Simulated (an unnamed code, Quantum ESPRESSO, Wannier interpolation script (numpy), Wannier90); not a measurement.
# AgPt: intrinsic spin Hall effect, part 2 of 2

Wanted: a Wannier model of AgPt with spin–orbit coupling and its spin Hall conductivity.

Quantum ESPRESSO and Wannier90; PBE, plane waves, spinors with spin–orbit coupling; Wannier interpolation.

So far. Step 2 (SCF on spinors): The run, held to time reversal, converged; its Fermi energy lies at 20.11 eV on this program's zero.

## 7. Check of the interpolation

Level of this step: PBE plane-wave DFT on spinors with spin-orbit coupling, PseudoDojo norm-conserving fully relativistic potentials; Wannier interpolation (Wannier90).

Before any sum the model is held against the path.

The input, w.win:

```
(the same file with)
geninterp = true
```

Started as:

```
> OMP_NUM_THREADS=1 postw90.x w > geninterp.out
```

What it wrote:

```text
[excerpt: banners, tables of k-points and intermediate centres left out]
                                    SYSTEM
                                    ------
                              Lattice Vectors (Ang)
                    a_1     1.397673   0.806947   4.746498
                    a_2    -1.397673   0.806947   4.746498
                    a_3     0.000000  -1.613894   4.746498
                   Unit Cell Volume:      32.11996  (Ang^3)
                        Reciprocal-Space Vectors (Ang^-1)
                    b_1     2.247731   1.297728   0.441251
                    b_2    -2.247731   1.297728   0.441251
                    b_3    -0.000000  -2.595456   0.441251
 *----------------------------------------------------------------------------*
 |   Site       Fractional Coordinate          Cartesian Coordinate (Ang)     |
 +----------------------------------------------------------------------------+
 | ag   1   0.00000   0.00000   0.00000   |    0.00000   0.00000   0.00000    |
 | pt   1   0.50000   0.50000   0.50000   |    0.00000   0.00000   7.11975    |
 *----------------------------------------------------------------------------*
 *-------------------------------- POSTW90 -----------------------------------*
 |  Number of Wannier Functions               :                36             |
 |  Number of electrons per state             :                 1             |
 |  Scissor shift applied to conduction bands :             0.000             |
 |  Number of valence bands                   :       not defined             |
 |  Fermi energy (eV)                         :             0.000             |
 |  Output verbosity (1=low, 5=high)          :                 1             |
 |  Timing Level (1=low, 5=high)              :                 1             |
[... cut ...]
 *----------------------------------------------------------------------------*
 *----------------------------------------------------------------------------*
 *------------------------Generic Band Interpolation--------------------------*
 |  Compute Properties at given k-points      :                 T             |
 |  Calculate band gradients                  :                 F             |
 |  Write data into a single file             :                 T             |
 *----------------------------------------------------------------------------*
 *---------------------------------- K-MESH ----------------------------------*
 +----------------------------------------------------------------------------+
 |                    Distance to Nearest-Neighbour Shells                    |
 |                    ------------------------------------                    |
 |          Shell             Distance (Ang^-1)          Multiplicity         |
 |          -----             -----------------          ------------         |
 +----------------------------------------------------------------------------+
 | The b-vectors are chosen automatically                                     |
 | The following shells are used:                       1,  2                 |
 +----------------------------------------------------------------------------+
 |                        Shell   # Nearest-Neighbours                        |
 |                        -----   --------------------                        |
 |                          1               2                                 |
 |                          2               6                                 |
 +----------------------------------------------------------------------------+
 | Completeness relation is fully satisfied [Eq. (B1), PRB 56, 12847 (1997)]  |
 +----------------------------------------------------------------------------+
 |                  b_k Vectors (Ang^-1) and Weights (Ang^2)                  |
 |                  ----------------------------------------                  |
 |            No.         b_k(x)      b_k(y)      b_k(z)        w_b           |
 |            ---        --------------------------------     --------        |
 +----------------------------------------------------------------------------+
 |                           b_k Directions (Ang^-1)                          |
 |                           -----------------------                          |
 |            No.           x           y           z                         |
 |            ---        --------------------------------                     |
 +----------------------------------------------------------------------------+
 Reading restart information from file w.chk :
 written on   at 20:46:20 ... done
 *---------------------------------------------------------------------------*
 |                      Generic Band Interpolation routines                  |
 *---------------------------------------------------------------------------*
 |                                All done.                                  |
 *---------------------------------------------------------------------------*
 *===========================================================================*
 *===========================================================================*
 All done: postw90 exiting
```

Wannier model against the run's bands. Electronic bands along the path, in eV, zero at the Fermi level; # counts the bands kept:

| point | #17 | #18 | #19 | #20 | #21 | #22 | #23 | #24 |
| --- | --- | --- | --- | --- | --- | --- | --- | --- |
| Γ | -2.22 | -2.22 | -0.92 | -0.92 | -0.58 | -0.58 | -0.26 | -0.26 |
| T | -3.20 | -3.20 | -2.53 | -2.53 | -1.15 | -1.15 | -0.55 | -0.55 |
| H2 | -1.88 | -1.88 | -0.83 | -0.83 | 4.65 | 4.65 | 4.97 | 4.97 |
| H0 | -1.88 | -1.88 | -0.83 | -0.83 | 4.65 | 4.65 | 4.97 | 4.97 |
| L | -1.57 | -1.57 | 0.40 | 0.40 | 1.49 | 1.49 | 3.10 | 3.10 |
| Γ | -2.22 | -2.22 | -0.92 | -0.92 | -0.58 | -0.58 | -0.26 | -0.26 |

The same for DFT:

| point | #17 | #18 | #19 | #20 | #21 | #22 | #23 | #24 |
| --- | --- | --- | --- | --- | --- | --- | --- | --- |
| Γ | -2.22 | -2.22 | -0.92 | -0.92 | -0.58 | -0.58 | -0.26 | -0.26 |
| T | -3.20 | -3.20 | -2.53 | -2.53 | -1.15 | -1.15 | -0.55 | -0.55 |
| H2 | -1.88 | -1.88 | -0.83 | -0.83 | 4.51 | 4.51 | 4.58 | 4.58 |
| H0 | -1.88 | -1.88 | -0.83 | -0.83 | 4.51 | 4.51 | 4.58 | 4.58 |
| L | -1.57 | -1.57 | 0.40 | 0.40 | 1.49 | 1.49 | 3.06 | 3.06 |
| Γ | -2.22 | -2.22 | -0.92 | -0.92 | -0.58 | -0.58 | -0.26 | -0.26 |

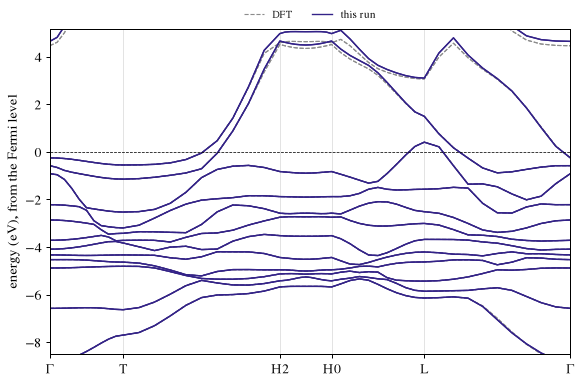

Electronic bands along the path; dashed: DFT.

This step gave:

| Property | Result |
| --- | --- |
| miss along the path near the Fermi energy, r.m.s. | 0.0049 eV |
| miss along the path near the Fermi energy, largest | 0.0257 eV |

## 8. Interpolation on dense meshes

The spin Berry curvature peaks sharply where spin–orbit coupling splits states near the Fermi energy, so the sum is repeated on finer meshes, and a temperature smooths the occupation step.

A script takes Wannier90's subspace and gauge as they are, with no iterations of its own, and reads the exact spin matrices. Pairs of states closer than 0.02 eV are damped in the spin and orbital sums (the key broadening serves the optics alone). Meshes are rounded to multiples of the Wannier mesh, and the results are averaged over the point group, which imposes its zeros and equalities. 

The input, berry.in:

```
seed = w
model = wannier90
reduce_mesh = true
fermi_energy = 20.11406
temperature = 100
threads = 2
electrons = 21
meshes = 18 18 18  36 36 36  54 54 54
outer_window = 11.08 60.61
frozen_window = 11.08 23.11
broadening = 0.2
```

Started as:

```
> python berry.py berry.in
```

What it wrote:

```text
Wannier interpolation of Berry-phase quantities

 bands 74, functions 36, k-points 216 (6 6 6), neighbours 8
 states in the outer window: 66 to 72; frozen: 20 to 24
 subspace: Omega_I = 27.4563 A^2 [...]; least singular value of the projections 1.38e-01; [...]; share on the trial orbitals 0.9936
 total spread 47.8783 A^2
   n      centre (A)                     spread (A^2)
   1    0.0000    0.0000    0.0000     1.8803
   2    0.0000    0.0000    0.0000     1.8803
   3    0.0000    0.0000    0.0000     2.0098
   4    0.0000    0.0000    0.0000     2.0098
   5    0.0000    0.0000    0.0000     1.9860
   6    0.0000    0.0000    0.0000     1.9860
[...]
sums are averaged over 24 operations of the point group (12 with time reversal)
 Fermi level of the model for 21 electrons at 100 K: 20.0979 eV (-16 meV from the typed one)
 model ready after 16 s

 anomalous Hall conductivity at the Fermi level (S/cm)
   mesh            T = 0: yz          zx          xy    |  T: yz          zx          xy       seconds   points summed
   18   18   18          0.0         0.0         0.0  |         0.0         0.0         0.0      12.2      5832
   36   36   36          0.0         0.0         0.0  |         0.0         0.0         0.0      14.5      6912
   54   54   54          0.0         0.0         0.0  |         0.0         0.0         0.0      39.4     18360
 mesh 18 18 18: spin Hall z:xy x:yz y:zx    1128.0     657.9     567.6; orbital    1683.9   -1411.7    -532.1; Nernst   0.000   0.000   0.000
 mesh 36 36 36: spin Hall z:xy x:yz y:zx    1108.7     658.8     569.4; orbital    1817.6   -1438.7    -530.9; Nernst   0.000   0.000   0.000
 mesh 54 54 54: spin Hall z:xy x:yz y:zx    1155.7     664.0     574.6; orbital    1757.9   -1430.2    -535.5; Nernst   0.000   0.000   0.000
 largest part removed by the averaging on the shifted mesh 18 18 18 (noise of model and mesh): ahc 0, shc 3, ohc 94

 at the Fermi level, T = 100 K: states below 21.013, density of states 0.883 /eV a cell
[...]
plasma energies xx yy zz (eV):    7.087    7.087    4.313
[...]
spin Hall conductivity ((hbar/e) S/cm); rows current, columns field
   x         5.8        0.0        0.0
             0.0       -5.8      664.0
             0.0     -574.6        0.0
   y         0.0       -5.8     -664.0
            -5.8        0.0        0.0
           574.6        0.0        0.0
   z         0.0     1155.7        0.0
         -1155.7        0.0        0.0
             0.0        0.0        0.0
 orbital (atom-centred) Hall conductivity ((hbar/e) S/cm); rows current, columns field
   x        78.9        0.0        0.0
             0.0      -78.9    -1430.2
             0.0      535.5        0.0
   y         0.0      -78.9     1430.2
           -78.9        0.0        0.0
          -535.5        0.0        0.0
   z         0.0     1757.9        0.0
         -1757.9        0.0        0.0
             0.0        0.0        0.0
[...]
done after 82 s
```

The job ended after 82 s (2 threads; peak memory 0.74 GiB).

The model follows the run's bands within 1.5 eV of the Fermi energy to 4.9 meV r.m.s. and 26 meV at worst, inside the 50 and 400 meV that were set as limits.

On the meshes from coarse to fine the spin Hall component z:xy at 100 K reads 1128, 1109 and 1156 (hbar/e) S/cm. The last step changes it by about 4 %.

T = 100 K, mesh [54, 54, 54]. Spin Hall conductivity against shift of the Fermi energy, zero at the neutral filling; values in (hbar/e) S/cm:

| shift of the Fermi energy (eV) | z:xy | x:yz | y:zx |
| --- | --- | --- | --- |
| -1.50 | -189 | 207 | 111 |
| -1.25 | -75.2 | 656 | 644 |
| -1.00 | 416 | 760 | 766 |
| -0.75 | 915 | 831 | 802 |
| -0.50 | 1166 | 689 | 648 |
| -0.25 | 1173 | 619 | 535 |
| 0.00 | 1156 | 664 | 575 |
| 0.25 | 1237 | 741 | 649 |
| 0.50 | 1204 | 758 | 675 |
| 0.75 | 751 | 576 | 536 |
| 1.00 | 490 | 467 | 441 |
| 1.25 | 370 | 370 | 347 |
| 1.50 | 302 | 289 | 266 |

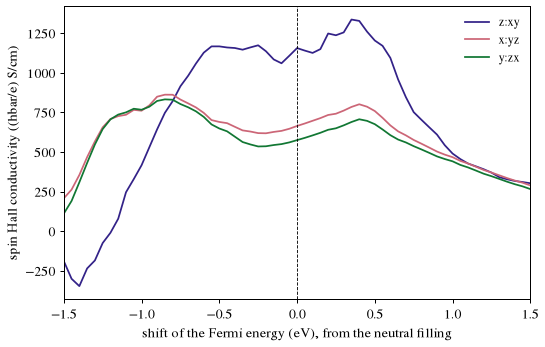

Spin Hall conductivity, plotted against shift of the Fermi energy.

## 9. Spin Hall conductivity by postw90

postw90 gives one component by its own formula, as a check of size and sign.

The input, w.win:

```
(the same file with)
berry = true
berry_task = shc
shc_method = qiao
berry_kmesh = 14 14 14
shc_alpha = 3
shc_beta = 1
shc_gamma = 2
kubo_adpt_smr = false
kubo_smr_fixed_en_width = 0.02
fermi_energy_min = 19.1141
fermi_energy_max = 21.1141
fermi_energy_step = 0.1
```

Started as:

```
> OMP_NUM_THREADS=1 mpirun -n 2 postw90.x w > shc.out
```

What it wrote:

```text
[excerpt: banners, tables of k-points and intermediate centres left out]
                                    SYSTEM
                                    ------
                              Lattice Vectors (Ang)
                    a_1     1.397673   0.806947   4.746498
                    a_2    -1.397673   0.806947   4.746498
                    a_3     0.000000  -1.613894   4.746498
                   Unit Cell Volume:      32.11996  (Ang^3)
                        Reciprocal-Space Vectors (Ang^-1)
                    b_1     2.247731   1.297728   0.441251
                    b_2    -2.247731   1.297728   0.441251
                    b_3    -0.000000  -2.595456   0.441251
 *----------------------------------------------------------------------------*
 |   Site       Fractional Coordinate          Cartesian Coordinate (Ang)     |
 +----------------------------------------------------------------------------+
 | ag   1   0.00000   0.00000   0.00000   |    0.00000   0.00000   0.00000    |
 | pt   1   0.50000   0.50000   0.50000   |    0.00000   0.00000   7.11975    |
 *----------------------------------------------------------------------------*
 *-------------------------------- POSTW90 -----------------------------------*
 |  Number of Wannier Functions               :                36             |
 |  Number of electrons per state             :                 1             |
 |  Scissor shift applied to conduction bands :             0.000             |
 |  Number of valence bands                   :       not defined             |
 |  Fermi energy     :      21 steps from   19.114 to   21.114 eV             |
 |  Output verbosity (1=low, 5=high)          :                 1             |
 |  Timing Level (1=low, 5=high)              :                 1             |
[... cut ...]
 +----------------------------------------------------------------------------+
 | Completeness relation is fully satisfied [Eq. (B1), PRB 56, 12847 (1997)]  |
 +----------------------------------------------------------------------------+
 |                  b_k Vectors (Ang^-1) and Weights (Ang^2)                  |
 |                  ----------------------------------------                  |
 |            No.         b_k(x)      b_k(y)      b_k(z)        w_b           |
 |            ---        --------------------------------     --------        |
 +----------------------------------------------------------------------------+
 |                           b_k Directions (Ang^-1)                          |
 |                           -----------------------                          |
 |            No.           x           y           z                         |
 |            ---        --------------------------------                     |
 +----------------------------------------------------------------------------+
 Reading restart information from file w.chk :
 written on   at 20:46:20 ... done
 Reading overlaps from w.mmn in get_AA_R
 Reading spin matrices from w.spn in get_SS_R : Created
 Reading spin matrices from w.spn in get_SHC_R : Created
 Reading overlaps from w.mmn in get_SHC_R
 Properties calculated in module  b e r r y
   * Spin Hall Conductivity
     Qiao's SHC (Phys.Rev.B 98.214402)
     Fermi energy scan
 Calculation started
   k-points       wall      diff
 Interpolation grid: 14 14 14
 Using fixed smearing
       fixed smearing width    0.020 eV
 Output data files related to Spin Hall conductivity:
   * w-shc-fermiscan.dat
 All done: postw90 exiting
```

T = 0 K, mesh [14, 14, 14]. The spin Hall conductivity, y:zx by shift of the Fermi energy, zero at the Fermi energy typed for the model:

| shift of the Fermi energy (eV) | spin Hall conductivity, y:zx ((hbar/e) S/cm) |
| --- | --- |
| -1.000 | 663 |
| -0.900 | 814 |
| -0.800 | 850 |
| -0.700 | 759 |
| -0.600 | 755 |
| -0.500 | 670 |
| -0.400 | 562 |
| -0.300 | 508 |
| -0.200 | 514 |
| -0.100 | 531 |
| 0.000 | 582 |
| 0.100 | 598 |
| 0.200 | 586 |
| 0.300 | 540 |
| 0.400 | 593 |
| 0.500 | 701 |
| 0.600 | 705 |
| 0.700 | 614 |
| 0.800 | 592 |
| 0.900 | 565 |
| 1.000 | 423 |

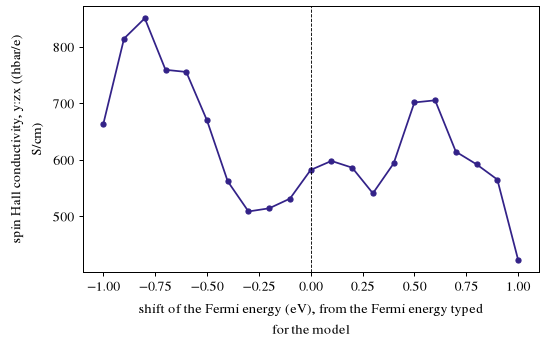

Spin Hall conductivity, y:zx, plotted against shift of the Fermi energy.

The scan is centred on the Fermi energy typed for the model. At zero temperature and on this coarse mesh it is a rough check: at zero shift it gives 582, and the dense sum at 100 K gave 575 for this component.

## 10. By hand

The volume an atom is 16.06 Å³, and its cube root, d = 2.52 Å, serves as a length scale. One conductance quantum over that length gives (e²/h)/d = 3.874×10⁻⁵ S / 2.52×10⁻⁸ cm = 1537 S/cm. The computed 1156 (ħ/e) × S/cm is 0.75 of that. For a sample with a resistivity of 50 μΩ cm (σ = 2×10⁴ S/cm, a value assumed for the example) the spin Hall angle, θ = (2e/ħ) σ_s/σ, would be 2 × 1156/20000 = 12 %; authors who leave out the factor 2 quote half of that.

## 11. Results

```json
{
 "spin Hall conductivity z:xy (spin:current,field) at 100 K": "1156 (hbar/e) S/cm",
 "Wannier functions": "36, miss along the path 4.9 meV r.m.s. near the Fermi energy"
}
```

**Reading.** The spin Hall conductivity z:xy is 1156 (hbar/e) S/cm, a sizeable value. Within ±1.0 eV this spin Hall component is largest in size, about 1336, with the Fermi energy shifted by 0.35 eV; away from zero shift the mesh wasn't checked. Along the transition series the intrinsic spin Hall conductivity tends to be negative up to about seven s and d electrons an atom and positive beyond, following the sign of L·S. This crystal has 10, and its sign follows the trend. Only the intrinsic part is computed; wherever there are carriers, scattering adds side-jump and skew parts of either sign. The cell comes from a database of computed structures and need not be a phase that has been made.

[Logs and program files are shortened in this print: banners, set-up blocks, solver, clock and traceback lines can be left out without a mark of their own.]

[Logs are printed without paths, hosts, clocks, repeated set-up lines and the standing remarks that a program may print on its own settings, such as how far it seeks lower states.]

[Hosts, paths, dates, database ids (printed as entryN), source tags and the programs' standing remarks are cut or masked in the printed files.]

[Where a cell is said to come from a database of computed structures, the database is the Materials Project.]

[Lattice constants of own cells that a recipe calls measured were typed without a cited source.]

[This study's Quantum ESPRESSO runs used version 7.5.]
